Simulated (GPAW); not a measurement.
**Tellurium (P3_121, 3 atoms a cell): changed settings of a GW run in GPAW**

Aim: change inputs of a GW run on Tellurium (P3_121, 3 atoms a cell) and see what moves.

Program: GPAW 26.7.0. Level of theory: PBE and many-body steps on it, plane waves. Results are calculated unless marked as measured.

The database entry behind the starting cell differs from later determinations by our own check (inner coordinate of an old entry), so it need not match the best structure at ambient conditions.

## (1) The starting structure

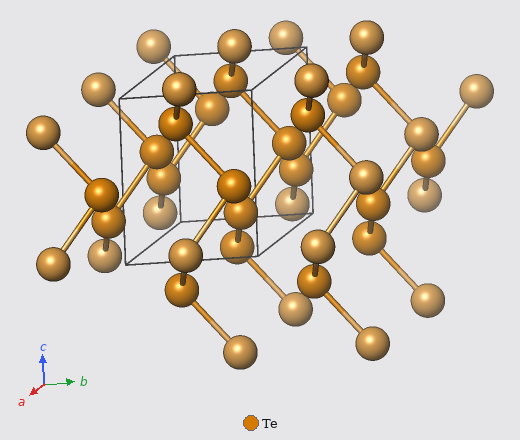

The starting structure, seen slightly off an axis (tellurium orange). 2×2×1 cells are drawn. Some periodic images of atoms are drawn too.

Coordinates:

```xyz
3
Lattice="4.4540 0.0000 0.0000 -2.2270 3.8573 0.0000 0.0000 0.0000 5.9240" Properties=species:S:1:pos:R:3 pbc="T T T"
Te    1.1981    0.0000    1.9747
Te   -0.5991    1.0376    3.9493
Te    1.6279    2.8197    0.0000
```

The cell and positions come from the Crystallography Open Database and are kept as given unless a step says otherwise. Spin-orbit coupling is left out unless a step names it.

## (2) Base

This step: GPAW 26.7.0; G0W0 on PBE, plane waves, PAW.

Now the one-shot GW correction: screening in the RPA, then the self-energy of the levels asked for.

The input, run.py:

```python
import json
import numpy as np
from gpaw.mpi import world
from gpaw.response.g0w0 import G0W0

gw = G0W0('full.gpw',
    filename='gw',
    kpts=[0, 13],
    bands=(7, 11),
    ecut=65,
    nbands=121,
    integrate_gamma='WS',
    mpa={'npoles': 4, 'wrange': [0, 40], 'varpi': 20.0, 'eta0': 0.01, 'eta_rest': 1.0, 'alpha': 1})
gw.calculate()
res = {mode: {k: v for k, v in r.items() if k != 'sigma_eskwn'}
       for mode, r in gw.all_results.items()}

if world.rank == 0:
    with open('result.json', 'w') as f:
        json.dump(res, f, default=lambda x: x.tolist())
```

Command:

```
$ mpirun -n 4 gpaw python run.py
```

Numbers of over 12 decimals in the logs are rounded to 6 here.

Output:

```text
Using integrator: PointIntegrator
FrequencyGridDescriptor(from 0.000+0.010j to 40.000+20.000j eV, 8 points)
Nonperiodic BCs:  [False False False]
Using integrator: PointIntegrator
FrequencyGridDescriptor(from 0.000+0.010j to 40.000+20.000j eV, 8 points)
Nonperiodic BCs:  [False False False]
  ___  _ _ _
 |   || | | |
 | | || | | |
 |__ ||_____|
 |___|

BZ k-points: Symmetries present (total): 2

  [... matrices ...]
36 k-points: 3 x 3 x 4 Monkhorst-Pack grid + [0.000000,0.000000,1/8]
14 k-points in the irreducible part of the Brillouin zone
       k-points in crystal coordinates                weights
   0:     0.00000000    0.00000000    0.00000000          1/36
   1:     0.00000000    0.00000000    0.25000000          2/36
   2:     0.00000000    0.00000000    0.50000000          1/36
   3:     0.33333333   -0.33333333   -0.25000000          2/36
   4:     0.33333333   -0.33333333    0.00000000          2/36
   5:     0.33333333   -0.33333333    0.25000000          2/36
   6:     0.33333333   -0.33333333    0.50000000          2/36
   7:     0.33333333    0.00000000   -0.25000000          4/36
   8:     0.33333333    0.00000000    0.00000000          4/36
   9:     0.33333333    0.00000000    0.25000000          4/36
          ...
  13:     0.33333333    0.33333333    0.50000000          2/36

Distributing spins, k-points and bands (1 x 2 x 4) over 4 processes
Number of blocks: 1

Quasi particle states:
k-points (IBZ indices): [0, 13]
Band range: (7, 11)
  [... matrices ...]
Computational parameters:
Plane wave cut-off: 65 eV
Number of bands: 121
Coulomb cutoff: None
Broadening: 0.1 eV

fxc modes: GW
Kernel: RPA
Using multipole approximation:
  Number of poles: 4
  Energy range: Re(E[-1]) = 1.470 Hartree
  Imaginary range: Im(E[-1]) = 0.735 Hartree
  Imaginary shift: Im(E[1]) = 0.037 Hartree
  Imaginary Origin shift: Im(E[0])= 0.000 Hartree
Summing all q:

Calculating screened Coulomb potential
No Coulomb truncation
FrequencyGridDescriptor(from 0.000+0.010j to 40.000+20.000j eV, 8 points)
Removing empty qpoint cache files...

Calculating chi0 body with:
    Ground state adapter containing:
    Number of spins: 1
    Number of kpoints: 36
    Number of irreducible kpoints: 14
    Number of completely occupied states: 9
    Number of partially occupied states: 9
    Occupied states memory: 2.373046875 M / cpu

    Linear response parametrization:
    q_c: [0.0, 0.0, 0.0]
    Number of frequency points: 8
    Planewave cutoff: 65.0
    Number of bands: 121
    Number of planewaves: 109
    Broadening (eta): 1e-06
    comm.size: 4
    kncomm.size: 4
    blockcomm.size: 1

    Memory estimate of potentially large arrays:
        chi0_wGG: 1.450317 M / cpu
Integrating chi0 body.

Symmetries of q_c:
    Direct symmetries (Uq -> q): 2
    Indirect symmetries (TUq -> q): 2
In total 4 allowed symmetries.

  [... matrices ...]
14 groups of equivalent kpoints. 61.111111% reduction.

Integral kind: response function
Integrating chi0 head and wings.

Symmetries of q_c:
    Direct symmetries (Uq -> q): 2
    Indirect symmetries (TUq -> q): 2
In total 4 allowed symmetries.

  [... matrices ...]
14 groups of equivalent kpoints. 61.111111% reduction.

Integral kind: response function wings

Calculating chi0 body with:
    Ground state adapter containing:
    Number of spins: 1
    Number of kpoints: 36
    Number of irreducible kpoints: 14
    Number of completely occupied states: 9
    Number of partially occupied states: 9
    Occupied states memory: 2.373046875 M / cpu

[... the further q-points ...]

Results:
f:      Occupation numbers
eps:     KS-eigenvalues [eV]
vxc:     KS vxc [eV]
exx:     Exact exchange [eV]
sigma:   Self-energies [eV]
dsigma:  Self-energy derivatives
Z:       Renormalization factors
qp:      QP-energies [eV]

k-point 0 (0): (0.000, 0.000, 0.000)                GW
band       f     eps     vxc     exx   sigma  dsigma       Z      qp
                                                                   GW
   7   1.000   4.051 -13.145 -15.093   1.909  -0.387   0.721   4.023
   8   1.000   4.879 -13.491 -15.301   1.775  -0.373   0.728   4.854
   9   0.000   6.732 -14.235 -10.794  -3.008  -0.363   0.734   7.049
  10   0.000   6.732 -14.235 -10.794  -3.008  -0.363   0.734   7.049

k-point 1 (13): (0.333, 0.333, 0.500)                GW
band       f     eps     vxc     exx   sigma  dsigma       Z      qp
                                                                   GW
   7   1.000   5.729 -14.500 -15.214   0.843  -0.343   0.745   5.825
   8   1.000   5.729 -14.500 -15.214   0.843  -0.343   0.745   5.825
   9   0.000   5.897 -13.883 -10.785  -2.674  -0.337   0.748   6.214
  10   0.000   7.057 -13.855 -10.519  -2.947  -0.351   0.740   7.344
```

It took 36 s on 4 MPI ranks of Intel Xeon 6975P-C (Granite Rapids), shared host; peak memory 1.1 GiB; 2.4 min of CPU time.

This step gave:

| Item | Value |
| --- | --- |
| G0W0 gap on the points computed | 0.3888 eV |
| least direct G0W0 gap on the computed points | 0.3888 eV |
| Z at the valence top | 0.7446 |
| Z at the conduction bottom | 0.7482 |
| starting gap on the mesh | 0.1680 eV |
| k of the valence top | 0.3333, 0.3333, 0.5 |
| k of the conduction bottom | 0.3333, 0.3333, 0.5 |

The gap on the mesh goes from 0.17 eV to 0.39 eV, a correction of +0.22 eV.

## (3) Number of poles

run.py, as its differences from that of step 2:

```diff
@@ -12,3 +12,3 @@
     integrate_gamma='WS',
-    mpa={'npoles': 4, 'wrange': [0, 40], 'varpi': 20.0, 'eta0': 0.01, 'eta_rest': 1.0, 'alpha': 1})
+    mpa={'npoles': 2, 'wrange': [0, 60], 'varpi': 20.0, 'eta0': 0.01, 'eta_rest': 1.0, 'alpha': 1})
 gw.calculate()
```

Command:

```
$ mpirun -n 4 gpaw python run.py
```

Output:

```text
Using integrator: PointIntegrator
FrequencyGridDescriptor(from 0.000+0.010j to 60.000+20.000j eV, 4 points)
Nonperiodic BCs:  [False False False]
Using integrator: PointIntegrator
FrequencyGridDescriptor(from 0.000+0.010j to 60.000+20.000j eV, 4 points)
Nonperiodic BCs:  [False False False]
  ___  _ _ _
 |   || | | |
 | | || | | |
 |__ ||_____|
 |___|

BZ k-points: Symmetries present (total): 2

  [... matrices ...]
36 k-points: 3 x 3 x 4 Monkhorst-Pack grid + [0.000000,0.000000,1/8]
14 k-points in the irreducible part of the Brillouin zone
       k-points in crystal coordinates                weights
   0:     0.00000000    0.00000000    0.00000000          1/36
   1:     0.00000000    0.00000000    0.25000000          2/36
   2:     0.00000000    0.00000000    0.50000000          1/36
[...]
9:     0.33333333    0.00000000    0.25000000          4/36
          ...
  13:     0.33333333    0.33333333    0.50000000          2/36

Distributing spins, k-points and bands (1 x 2 x 4) over 4 processes
Number of blocks: 1

Quasi particle states:
k-points (IBZ indices): [0, 13]
Band range: (7, 11)
  [... matrices ...]
Computational parameters:
Plane wave cut-off: 65 eV
Number of bands: 121
Coulomb cutoff: None
Broadening: 0.1 eV

fxc modes: GW
Kernel: RPA
Using multipole approximation:
  Number of poles: 2
  Energy range: Re(E[-1]) = 2.205 Hartree
  Imaginary range: Im(E[-1]) = 0.735 Hartree
  Imaginary shift: Im(E[1]) = 0.037 Hartree
  Imaginary Origin shift: Im(E[0])= 0.000 Hartree
Summing all q:

Calculating screened Coulomb potential
No Coulomb truncation
FrequencyGridDescriptor(from 0.000+0.010j to 60.000+20.000j eV, 4 points)
Removing empty qpoint cache files...

Calculating chi0 body with:
    Ground state adapter containing:
[...]
q_c: [0.0, 0.0, 0.0]
    Number of frequency points: 4
    Planewave cutoff: 65.0
    Number of bands: 121
    Number of planewaves: 109
    Broadening (eta): 1e-06
    comm.size: 4
    kncomm.size: 4
    blockcomm.size: 1

    Memory estimate of potentially large arrays:
        chi0_wGG: 0.725159 M / cpu
Integrating chi0 body.

Symmetries of q_c:
    Direct symmetries (Uq -> q): 2
    Indirect symmetries (TUq -> q): 2
In total 4 allowed symmetries.

  [... matrices ...]
14 groups of equivalent kpoints. 61.111111% reduction.

Integral kind: response function
Integrating chi0 head and wings.

Symmetries of q_c:
    Direct symmetries (Uq -> q): 2
    Indirect symmetries (TUq -> q): 2
In total 4 allowed symmetries.

  [... matrices ...]
14 groups of equivalent kpoints. 61.111111% reduction.

Integral kind: response function wings

Calculating chi0 body with:
    Ground state adapter containing:
    Number of spins: 1
    Number of kpoints: 36
    Number of irreducible kpoints: 14
    Number of completely occupied states: 9
    Number of partially occupied states: 9
    Occupied states memory: 2.373046875 M / cpu

[... the further q-points ...]

Results:
f:      Occupation numbers
eps:     KS-eigenvalues [eV]
vxc:     KS vxc [eV]
exx:     Exact exchange [eV]
sigma:   Self-energies [eV]
dsigma:  Self-energy derivatives
Z:       Renormalization factors
qp:      QP-energies [eV]

k-point 0 (0): (0.000, 0.000, 0.000)                GW
band       f     eps     vxc     exx   sigma  dsigma       Z      qp
                                                                   GW
   7   1.000   4.051 -13.145 -15.093   1.861  -0.338   0.747   3.987
   8   1.000   4.879 -13.491 -15.301   1.746  -0.332   0.751   4.831
   9   0.000   6.732 -14.235 -10.794  -3.020  -0.325   0.755   7.049
[...]
k-point 1 (13): (0.333, 0.333, 0.500)                GW
band       f     eps     vxc     exx   sigma  dsigma       Z      qp
                                                                   GW
[...]
9   0.000   5.897 -13.883 -10.785  -2.705  -0.307   0.765   6.198
  10   0.000   7.057 -13.855 -10.519  -2.967  -0.315   0.761   7.337
```

Run time: 29 s. Hardware: 4 MPI ranks; peak memory 1.1 GiB.

This step gave:

```yaml
g0w0_gap_on_the_points_computed: 0.3779 eV
least_direct_g0w0_gap_on_the_computed_points: 0.3779 eV
z_at_the_valence_top: 0.7620
z_at_the_conduction_bottom: 0.7652
starting_gap_on_the_mesh: 0.1680 eV
k_of_the_valence_top: 0.3333, 0.3333, 0.5
k_of_the_conduction_bottom: 0.3333, 0.3333, 0.5
```

Against G0W0 in GPAW (3×3×4 mesh, 121 bands, screening to 65 eV, multipole), the gap moves by −0.011 eV.

## (4) The runs together

Times are wall times on 4 MPI ranks of Intel Xeon 6975P-C (Granite Rapids), shared host, good to a factor of about two.

| run | mesh | bands | screening cutoff (eV) | DFT gap (eV) | gap on the mesh (eV) | direct (eV) | time |
| --- | --- | --- | --- | --- | --- | --- | --- |
| base | 3×3×4 | 121 | 65 | 0.168 | 0.389 | 0.389 | 36 s |
| number of poles | 3×3×4 | 121 | 65 | 0.168 | 0.378 | 0.378 | 29 s |

## (5) Results

```
base            : 0.389 eV
number of poles : 0.378 eV
known limits    : not at the basis limit; model gap, bands may invert with spin-orbit coupling; no spin-orbit coupling; coarse k mesh
```

**Reading.** Number of poles: −0.011 eV against base. Bands and cutoff are finite, so the gap is not at the basis limit. The miss can reach some tenths of an eV and take either sign; the mesh is an error of its own. These stock PAW sets were not made for GW; the filled d or f shell of Te lies in the frozen core, which bears on start and correction. In the G0W0 runs levels were corrected at 2 k points alone, so a gap called «on the mesh» is the least over those, and an edge elsewhere would be missed. The 3×3×4 mesh is coarse for this cell, which bears on the long-range parts of exchange and screening. With atoms this heavy and so narrow a gap, spin-orbit coupling can invert the bands. These scalar-relativistic gaps are then model values, not to be set against experiment, and a spin-orbit change taken from DFT can't simply be added.

[Paths, hosts, dates, memory and timing lines, banners, echoed tables and standing remarks are left out of the program output.]

[Logs are printed without paths, hosts, clocks, repeated set-up lines and the standing remarks that a program may print on its own settings, such as how far it seeks lower states.]

[Runs of the session that timed out or met a known fault of the program may be left out.]

[Hosts, paths, dates, database ids (printed as entryN), source tags and the programs' standing remarks are cut or masked in the printed files.]
